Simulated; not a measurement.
## Single-point calculation of C

C (15 atoms in the cell), computed with DFT, PBE, plane waves, PAW, spin-polarised.

The structure derives from an entry of the Crystallography Open Database.

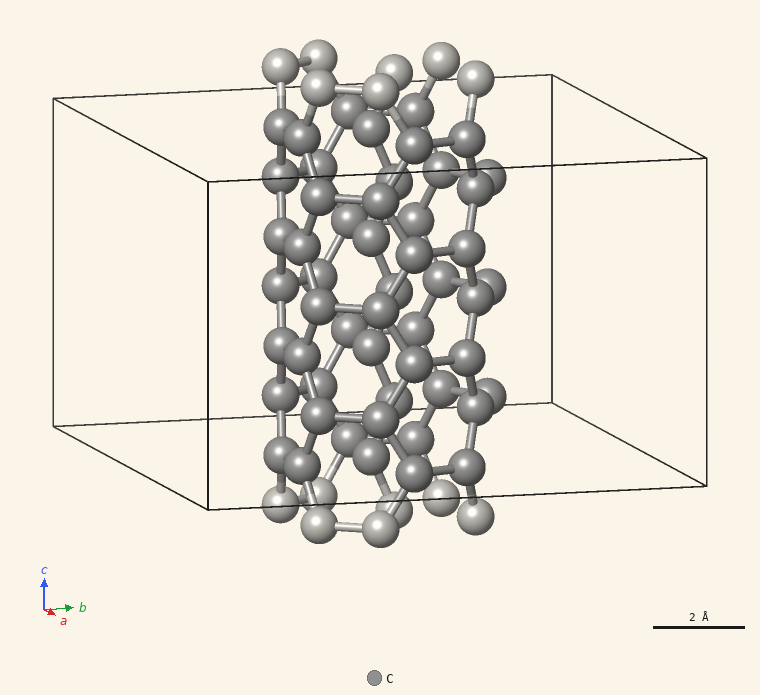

Figure 1. The input geometry (ball-and-stick view of the 3 repeat of the cell, with the vacuum cut short, seen slightly off an axis; neighbours outside the cell are drawn fainter).

**Input**
```yaml
crystal:
  lattice:
    - [14.1, 0.0, 0.0]
    - [0.0, 14.7, 0.0]
    - [0.0, 0.0, 2.4511070298]
  atoms:
    - { symbol: C, position: [0.5, 0.4700809945, 0.0], spin: 0.3 }
    - { symbol: C, position: [0.6417046633, 0.57982905, 0.0], spin: 0.3 }
    - { symbol: C, position: [0.5545295723, 0.3458853823, 0.0], spin: 0.3 }
    - { symbol: C, position: [0.405543399, 0.6069991067, 0.5], spin: 0.3 }
    - { symbol: C, position: [0.3931601398, 0.3581600897, 0.5], spin: 0.3 }
    - { symbol: C, position: [0.5, 0.6528358252, 0.5], spin: 0.3 }
    - { symbol: C, position: [0.5, 0.5061225215, 0.5], spin: 0.3 }
    - { symbol: C, position: [0.594456601, 0.6069991067, 0.5], spin: 0.3 }
    - { symbol: C, position: [0.6068398602, 0.3581600897, 0.5], spin: 0.3 }
    - { symbol: C, position: [0.3290886229, 0.4361382996, 0.5], spin: 0.3 }
    - { symbol: C, position: [0.6709113771, 0.4361382996, 0.5], spin: 0.3 }
    - { symbol: C, position: [0.3214847386, 0.486989703, 0.0], spin: 0.3 }
    - { symbol: C, position: [0.6785152614, 0.486989703, 0.0], spin: 0.3 }
    - { symbol: C, position: [0.3582953367, 0.57982905, 0.0], spin: 0.3 }
    - { symbol: C, position: [0.4454704277, 0.3458853823, 0.0], spin: 0.3 }
  symmetry: { detect: false }
basis:
  ecutwfc: 420
kpoints:
  mp_grid: { grid: [1, 1, 13] }
hamiltonian:
  xc: pbe
scf:
  occupations: { method: gaussian, width: 0.05 }
  lower_state_search: "off"
output:
  forces: true
  eigenvalues: true
  stress: true
magnetization:
  spin_polarized: true
```

Machine: 4 threads of Intel Xeon @ 2.90GHz (Ice Lake), 64 GiB of memory available, shared host.

Launched with:
```bash
dft run input.yaml --threads 4 --pin off --max-ram 11264MiB --backend cpu --events-out ev --progress --plain --runs-dir out
```

**Output**
```
Engine: dft, x86_64-unknown-linux-gnu
Pseudopotentials: kind: paw
Pseudopotential: C, paw, valence charge 4, recommended cutoff 420 eV (normal), C.paw
Functional definition: PBE
  parameter kappa = 0.804
  parameter beta = 0.06672455060314922
  exchange = pbe_x(kappa = kappa, mu = beta*pi^2/3)
  correlation = pbe_c(beta = beta)
Crystal: 15 atoms, lattice volume = 508.041 Å³
Basis set: ecut = 420 eV, 9863 PW (Γ), exchange–correlation on 192×200×36 points (8 copies of the dense FFT grid, shifted against one another)
Bands: 48, of which v1, the nominal top of the filled ones, is band 30 counted from 1 (29 counted from 0)
Symmetry: 1 space group operations
k-points: 7 of 13 (time reversal used)
Non-local potential: C, projectors of the file, l = 0: 2, l = 1: 2, l = 2: 1
PAW form: soft (Blöchl's): semilocal exchange-correlation on the pseudo side does not see the compensation charge
PAW one-centre angular grid: C, 110 points (default); XC on 64 Gauss nodes
Initial density: superposition of atomic densities (neutral atoms: chi_scale 0, normalization atom)
Starting moments: Σ|m| = 4.5 μB on 15 of 15 sites
Initial wavefunctions: pseudopotential atomic-orbital guess
Functional: x = pbe(κ = 0.804, μ = 0.2195149727645171), c = pbe(β = 0.06672455060314922)
SCF iter   1: F=—  HF=-3755.397207 eV  |F-HF|=—  |Δ(HF+E_count)|=         —  Δρ=3.76e-2 (↑2.75e-2 ↓3.76e-2)  dr2=1.81e1  dr2_m=6.91e-1  M=0.000 μB ∫|m|=0.089 μB  β_m=0.30  ethr=3.10e-3  ⟨swp⟩=11.5  Hψ=4656  notcnv=0  defer=29
preconditioner: auto → Resta (q_TF=auto, 1.911 Å⁻¹)  ε∞=1.7  [insulator: Δε(μ)=0.231 eV  Ē_g=15.392 eV  σ=0.050 eV  W_gap=1.00  n_scr=60 (ndim 8)  ℏωp=12.8 eV  f_vac=0.704  D(μ)=0.02/eV (n_scr^D=0)  ε∞_Penn≈1.7  vacuum switching on, ρ_ref=1.7e-2 e/Å³]
spin=Collinear: Resta preconditioning applied to the charge; magnetization (m = ρ↑ − ρ↓) channel mixes plain (no charge-response kernel on spin).
SCF iter   2: F=—  HF=-3751.642216 eV  |F-HF|=—  |Δ(HF+E_count)|=    3.75e0  Δρ=2.42e-2 (↑1.76e-2 ↓2.42e-2)  dr2=5.92e0  dr2_m=3.39e-1  M=0.000 μB ∫|m|=0.059 μB  β_m=0.30  ethr=3.10e-3  ⟨swp⟩=3.0  Hψ=1382  notcnv=0  defer=146
SCF iter   3: F=—  HF=-3749.941007 eV  |F-HF|=—  |Δ(HF+E_count)|=    1.70e0  Δρ=1.08e-2 (↑7.77e-3 ↓1.08e-2)  dr2=7.13e-1  dr2_m=1.65e-1  M=0.000 μB ∫|m|=0.047 μB  β_m=0.30  ethr=3.10e-3  ⟨swp⟩=2.6  Hψ=1257  notcnv=0  defer=148
SCF iter   4: F=—  HF=-3749.847442 eV  |F-HF|=—  |Δ(HF+E_count)|=   9.36e-2  Δρ=4.90e-3 (↑4.90e-3 ↓4.76e-3)  dr2=7.47e-2  dr2_m=8.09e-2  M=0.000 μB ∫|m|=0.039 μB  β_m=0.30  ethr=1.19e-3  ⟨swp⟩=3.6  Hψ=1211  notcnv=0  defer=150
SCF iter   5: F=—  HF=-3749.877432 eV  |F-HF|=—  |Δ(HF+E_count)|=   3.00e-2  Δρ=3.29e-3 (↑3.29e-3 ↓3.13e-3)  dr2=2.62e-2  dr2_m=4.01e-2  M=0.000 μB ∫|m|=0.028 μB  β_m=0.30  ethr=1.24e-4  ⟨swp⟩=3.9  Hψ=1151  notcnv=0  defer=146
SCF iter   6: F=—  HF=-3749.894457 eV  |F-HF|=—  |Δ(HF+E_count)|=   1.70e-2  Δρ=2.21e-3 (↑2.21e-3 ↓2.07e-3)  dr2=4.58e-3  dr2_m=1.98e-2  M=0.000 μB ∫|m|=0.021 μB  β_m=0.30  ethr=4.37e-5  ⟨swp⟩=2.6  Hψ=948  notcnv=0  defer=146
Mixer restart at iter 6: flushing history
spin-set hold released at iteration 6 (site moments contracting): the magnetisation degrees of freedom join the quasi-Newton model from the next iteration; the mixer history was flushed
SCF iter   7: F=—  HF=-3749.902660 eV  |F-HF|=—  |Δ(HF+E_count)|=   8.20e-3  Δρ=1.55e-3 (↑1.55e-3 ↓1.45e-3)  dr2=2.24e-3  dr2_m=9.80e-3  M=0.000 μB ∫|m|=0.016 μB  β_m=0.54  ethr=7.63e-6  ⟨swp⟩=2.5  Hψ=723  notcnv=0  defer=146
SCF iter   8: F=—  HF=-3749.913052 eV  |F-HF|=—  |Δ(HF+E_count)|=   1.04e-2  Δρ=6.82e-4 (↑6.82e-4 ↓6.76e-4)  dr2=2.59e-2  dr2_m=1.19e-3  M=0.000 μB ∫|m|=0.007 μB  β_m=0.45  ethr=3.74e-6  ⟨swp⟩=3.1  Hψ=1252  notcnv=0  defer=146
SCF iter   9: F=—  HF=-3749.910971 eV  |F-HF|=—  |Δ(HF+E_count)|=   2.08e-3  Δρ=5.56e-5 (↑4.98e-5 ↓5.56e-5)  dr2=1.13e-4  dr2_m=2.49e-6  M=0.000 μB ∫|m|=0.002 μB  β_m=0.39  ethr=3.74e-6  ⟨swp⟩=2.2  Hψ=929  notcnv=0  defer=144
SCF iter  10: F=—  HF=-3749.910959 eV  |F-HF|=—  |Δ(HF+E_count)|=   1.24e-5  Δρ=2.80e-5 (↑2.67e-5 ↓2.80e-5)  dr2=1.11e-5  dr2_m=1.17e-6  M=0.000 μB ∫|m|=0.001 μB  β_m=0.51  ethr=1.88e-7  ⟨swp⟩=2.4  Hψ=961  notcnv=0  defer=144
SCF iter  11: F=—  HF=-3749.910952 eV  |F-HF|=—  |Δ(HF+E_count)|=   6.69e-6  Δρ=1.16e-5 (↑1.15e-5 ↓1.16e-5)  dr2=1.69e-6  dr2_m=2.53e-7  M=0.000 μB ∫|m|=0.001 μB  β_m=0.56  ethr=1.85e-8  ⟨swp⟩=2.3  Hψ=1012  notcnv=0  defer=144
SCF iter  12: F=—  HF=-3749.910953 eV  |F-HF|=—  |Δ(HF+E_count)|=   1.49e-6  Δρ=4.91e-6 (↑4.91e-6 ↓4.44e-6)  dr2=4.58e-7  dr2_m=3.75e-8  M=0.000 μB ∫|m|=0.000 μB  β_m=0.51  ethr=2.81e-9  ⟨swp⟩=2.0  Hψ=916  notcnv=0  defer=144
iter 13 did not close the SCF: its close was put off for a magnetic moment that had not settled (scf_convergence_deferred on its scf_iter line)
SCF iter  13: F=-3749.910953 eV  HF=-3749.910953 eV  |F-HF|=1.46e-8  |Δ(HF+E_count)|=   1.13e-7  Δρ=2.13e-6 (↑2.08e-6 ↓2.13e-6)  dr2=4.84e-8  dr2_m=1.13e-8  M=0.000 μB ∫|m|=0.000 μB  β_m=0.56  ethr=1.67e-10  ⟨swp⟩=26.5  Hψ=6181  notcnv=0
iter 14 did not close the SCF: its close was put off for a magnetic moment that had not settled (scf_convergence_deferred on its scf_iter line)
SCF iter  14: F=-3749.910953 eV  HF=-3749.910953 eV  |F-HF|=1.26e-9  |Δ(HF+E_count)|=   4.06e-8  Δρ=1.02e-6 (↑9.60e-7 ↓1.02e-6)  dr2=1.15e-8  dr2_m=2.73e-9  M=0.000 μB ∫|m|=0.000 μB  β_m=0.54  ethr=8.07e-11  ⟨swp⟩=2.6  Hψ=2268  notcnv=0
iter 15 did not close the SCF: its close was put off for a magnetic moment that had not settled (scf_convergence_deferred on its scf_iter line)
SCF iter  15: F=-3749.910953 eV  HF=-3749.910953 eV  |F-HF|=2.23e-10  |Δ(HF+E_count)|=   6.68e-9  Δρ=3.85e-7 (↑3.52e-7 ↓3.85e-7)  dr2=4.88e-10  dr2_m=5.80e-10  M=0.000 μB ∫|m|=0.000 μB  β_m=0.63  ethr=1.92e-11  ⟨swp⟩=3.0  Hψ=1959  notcnv=0
iter 16 did not close the SCF: its close was put off for a magnetic moment that had not settled (scf_convergence_deferred on its scf_iter line)
SCF iter  16: F=-3749.910953 eV  HF=-3749.910953 eV  |F-HF|=6.00e-10  |Δ(HF+E_count)|=  7.97e-10  Δρ=2.68e-7 (↑2.68e-7 ↓2.25e-7)  dr2=9.29e-10  dr2_m=2.31e-10  M=0.000 μB ∫|m|=0.000 μB  β_m=0.63  ethr=1.00e-12  ⟨swp⟩=1.1  Hψ=1701  notcnv=0
SCF iter  17: F=-3749.910953 eV  HF=-3749.910953 eV  |F-HF|=7.52e-10  |Δ(HF+E_count)|=  3.73e-10  Δρ=1.47e-7 (↑1.28e-7 ↓1.47e-7)  dr2=8.56e-10  dr2_m=5.00e-11  M=0.000 μB ∫|m|=0.000 μB  ethr=1.00e-12  ⟨swp⟩=1.0  Hψ=1771  notcnv=0
WARN: the starting moments were not kept: the SCF closed with an absolute magnetisation of 2.4e-5 μB, where they sum to 4.5 μB in size (15 sites). That is at most 0.1 of that sum. Measured as dr2_m measures the in/out step, that magnetisation stands 5.9e-11 eV from none, at or under the dr2_threshold of 1.0e-7 eV: it is no larger than a step whose dr2_m would equal this threshold. The system may hold no moment; this SCF shows only that its start led to no more than that. To try another start: raise the starting moments (crystal.atoms[].spin, magnetization.per_species, magnetization.initial_magnetization, or on a non-collinear deck that types none of these the spinor_matrix: blocks that start its atoms; where the total moment is fixed, keep their sum and leave initial_magnetization as it is; typed ones take the place of any that the run laid by itself, positive ones on a crystal's lanthanoids without a Hubbard term where scf.initial_density.shell_occupations: [] is typed) or, if the notice of its spin-set hold's release reads "site moments contracting" or "site moments show no strong build", lengthen the hold (scf.mixing.spin_hold: { on: { confirm: 4 } }). Each may lead to a state that holds a moment. A second SCF, from the converged charge density, with the starting moments and any scf.initial_density.shell_occupations laid on it anew, would have followed, and was not run: the deck does not ask for one (magnetization.retry_lost_moments is false, the default). To let it run, set magnetization.retry_lost_moments: true and run the deck again, where that key's refused combinations let it; where memory then withholds it, that run's warning says so.
SCF 1 converged in 17 iterations: F = -3749.910953 eV  dr2 = 8.56e-10
  greatest PAW one-centre occupation: 0.692 electrons in one spin orbital (limit 2), on the C atom at site 6 (counted from 0), in its partial waves of l = 0
```

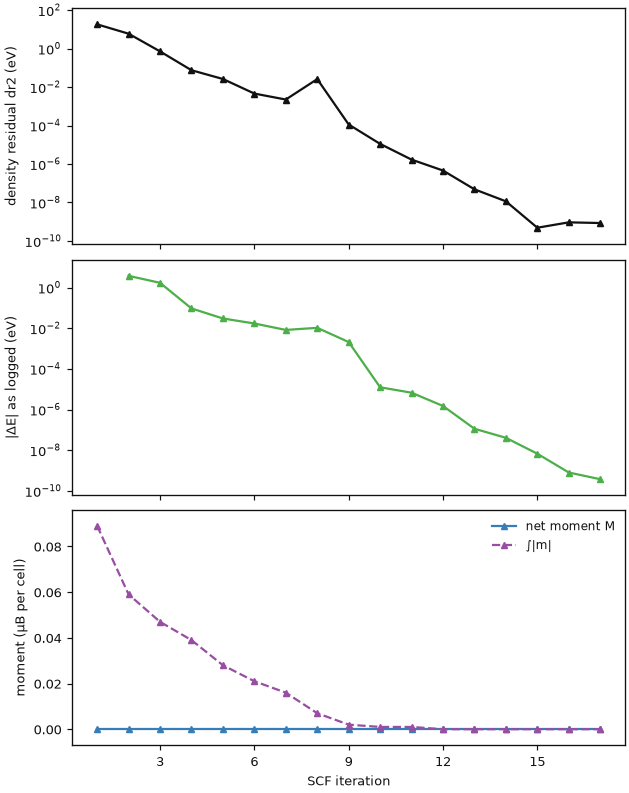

Figure 2. Convergence of the self-consistent field: density residual dr2, size of the energy change and magnetic moment against the SCF iteration. The residual comes down, with one marked jump up, by a factor of about 10, at step 8. The net moment stays at 0.0 μB per cell, and ∫|m| falls to zero.

```
SCF converged after 17 iterations
Magnetization: 0.0000 μB (30.0000 up, 30.0000 down)
Absolute magnetization: 0.0000 μB (∫|ρ↑−ρ↓|, with the PAW one-centre terms)
Spin contamination: 0.0000 ħ² per cell (⟨S²⟩ above its minimum at these occupations)
Per-site moments (μB) at R_I (Å): [(-8.692394536747885e-7, 0.550757871947562), (-4.1663619698613066e-7, 0.5985261272329966), (8.687891913675922e-7, 0.5947094672821209), (2.506450948336604e-7, 0.5985261272329966), (-1.8566262281535353e-6, 0.5947094672821212), (-1.7263898211751145e-7, 0.6156897638251209), (4.3997993790630014e-7, 0.550757871947562), (2.5895652841701363e-7, 0.5985261272329966), (-1.8385974116630353e-6, 0.5947094672821209), (1.4195378723345592e-6, 0.5938074747523671), (1.4049522915122484e-6, 0.593807474752367), (-2.1407341828568282e-7, 0.5938074747523671), (-1.928550448141565e-7, 0.593807474752367), (-3.994951514374667e-7, 0.5985261272329966), (8.800283702477789e-7, 0.5947094672821212)]
Free energy (F): -3749.910953 eV
Harris-Foulkes:  -3749.910953 eV  (|F-HF|=7.52e-10)
Internal energy: -3749.910953 eV  (E = F + TS)
E sigma→0 (E₀):  -3749.910953 eV
Fermi energy:    -1.635640 eV
--- Per-component energies (eV) ---
  E_band       = -644.603955
  E_kinetic    = 1348.805380
  E_local      = -22619.397966  (includes V_loc(G=0)·N_el)
  E_nonlocal   = 407.242082
  E_hartree    = 10601.404153
  E_xc         = -715.201682
  E_vxc        = -885.601086  (∫ρ·V_xc dr)
  E_paw        = -1487.296556  (= ΣΔE_a)
  E_vpaw       = -98.460513  (= ΣTr[D̂ρ^β])
  E_aug_tail   = 0.000107  (compensation charges beyond the density's cutoff)
  E_ewald      = 8714.533530
  E_smearing   = -0.000000  (= −TS)
  E_closure    = 0.000000  (closes the sum)
  Σ components = -3749.910953   (vs F -3749.910953, Δ=0.00e0)
--- Forces (eV/Å), atoms counted from 1 ---
  atom   1  C      0.00000651    -0.00111086    -0.00000002
  atom   2  C     -0.00428422     0.00100012    -0.00000000
  atom   3  C      0.00368265    -0.00159186    -0.00000000
  atom   4  C     -0.00154206    -0.00177200     0.00000000
  atom   5  C      0.00610149    -0.00180289     0.00000001
  atom   6  C      0.00000536     0.00002627     0.00000000
  atom   7  C     -0.00000440     0.00070765     0.00000002
  atom   8  C      0.00155145    -0.00177800     0.00000000
  atom   9  C     -0.00608872    -0.00179714     0.00000001
  atom  10  C     -0.00242322     0.00577775     0.00000000
  atom  11  C      0.00241926     0.00577717     0.00000001
  atom  12  C     -0.00037936    -0.00140726    -0.00000000
  atom  13  C      0.00037005    -0.00141020    -0.00000001
  atom  14  C      0.00428789     0.00099548     0.00000000
  atom  15  C     -0.00368174    -0.00160208    -0.00000001
  max |Σ_I F_I| component: 2.09e-5 eV/Å
--- Stress (GPa, compression-positive) ---
       -0.005242       0.000003      -0.000000
        0.000003      -0.000692       0.000000
       -0.000000       0.000000       0.006868
  P = ⅓ Tr σ = 0.0003 GPa (0.003 kbar)
--- Band table (eV; the first three rows and the last of 14) ---
  k-point 0 ↑: bands = ["-22.4954", "-21.1482", "-20.8564", "-19.2564", "-19.1695", "-17.9088", "-16.8842", "-15.6189", "-12.9576", "-12.7826", "-11.2204", "-10.7289", "-9.6362", "-9.3055", "-9.0743", "-8.6682", "-7.5031", "-7.3306", "-6.9640", "-6.7818", "-6.7225", "-6.1805", "-6.0542", "-5.8050", "-5.3195", "-4.9133", "-4.8302", "-3.9445", "-3.5919", "-2.7165", "0.2987", "0.8013", "1.2937", "1.5539", "1.9829", "2.1183", "2.4239", "2.8838", "3.0347", "3.0815", "3.2115", "3.4601", "3.6788", "3.9248", "3.9624", "4.5908", "4.6698", "4.9521"]
  k-point 1 ↑: bands = ["-22.3852", "-21.0393", "-20.7494", "-19.1527", "-19.0706", "-17.8160", "-16.7879", "-15.5327", "-12.8878", "-12.7066", "-11.1200", "-10.6044", "-9.5957", "-9.4990", "-9.2563", "-8.5940", "-7.9492", "-7.8332", "-7.2663", "-6.8649", "-6.8081", "-6.4467", "-6.1040", "-5.9247", "-5.7196", "-5.2744", "-4.8330", "-3.8379", "-3.4752", "-2.6535", "0.3110", "0.7610", "0.8851", "1.5274", "2.0318", "2.1255", "2.5479", "3.0206", "3.1044", "3.2235", "3.2314", "3.5957", "3.8258", "4.0897", "4.1045", "4.6285", "4.9265", "5.0825"]
  k-point 2 ↑: bands = ["-22.0554", "-20.7134", "-20.4297", "-18.8426", "-18.7755", "-17.5393", "-16.4996", "-15.2857", "-12.7019", "-12.4993", "-10.8387", "-10.5903", "-10.2432", "-9.5639", "-9.2549", "-9.0114", "-9.0009", "-8.4982", "-8.2067", "-7.7533", "-6.9455", "-6.8052", "-6.5086", "-6.3315", "-6.0942", "-5.8360", "-4.5836", "-3.5753", "-3.1329", "-2.5192", "-0.1417", "0.2218", "0.4924", "1.4752", "2.0149", "2.0653", "2.8230", "2.9305", "3.4092", "3.6186", "3.6240", "3.9996", "4.0909", "4.4801", "4.5144", "4.6388", "5.0734", "5.3875"]
  k-point 6 ↓: bands = ["-18.6500", "-17.5396", "-17.3317", "-16.9650", "-16.2341", "-16.1635", "-15.4010", "-15.3800", "-14.4420", "-14.3252", "-14.2324", "-13.4042", "-13.3378", "-12.2301", "-11.9593", "-10.4655", "-9.6573", "-9.3751", "-8.8813", "-8.8201", "-8.2936", "-7.2603", "-6.5729", "-6.1901", "-4.7225", "-4.5100", "-4.1945", "-3.6753", "-3.6343", "-2.1936", "-1.2740", "-0.4013", "-0.3265", "0.0145", "0.1347", "0.6680", "0.9494", "1.4055", "1.5694", "4.7325", "5.3334", "6.4138", "6.4861", "6.9228", "7.4814", "7.5609", "8.1537", "8.1919"]
```

**Results in brief**

- outcome: converged
- electrons treated: 60
- free energy: −3749.9110 eV
- Fermi energy: −1.636 eV
- gap on the k-point mesh: 0.62 eV
- net moment of the cell: 0.00 μB
- integrated absolute moment: 0.00 μB
- largest force (length of the vector): 0.006 eV/Å
- wall time: 16 s (CPU time 61 s)
- peak memory: 1 GiB

**Remarks**

Settings chosen away from the usual ones: crystal.symmetry set to {"detect": false}. Warnings of the run: some starting moments were not kept.
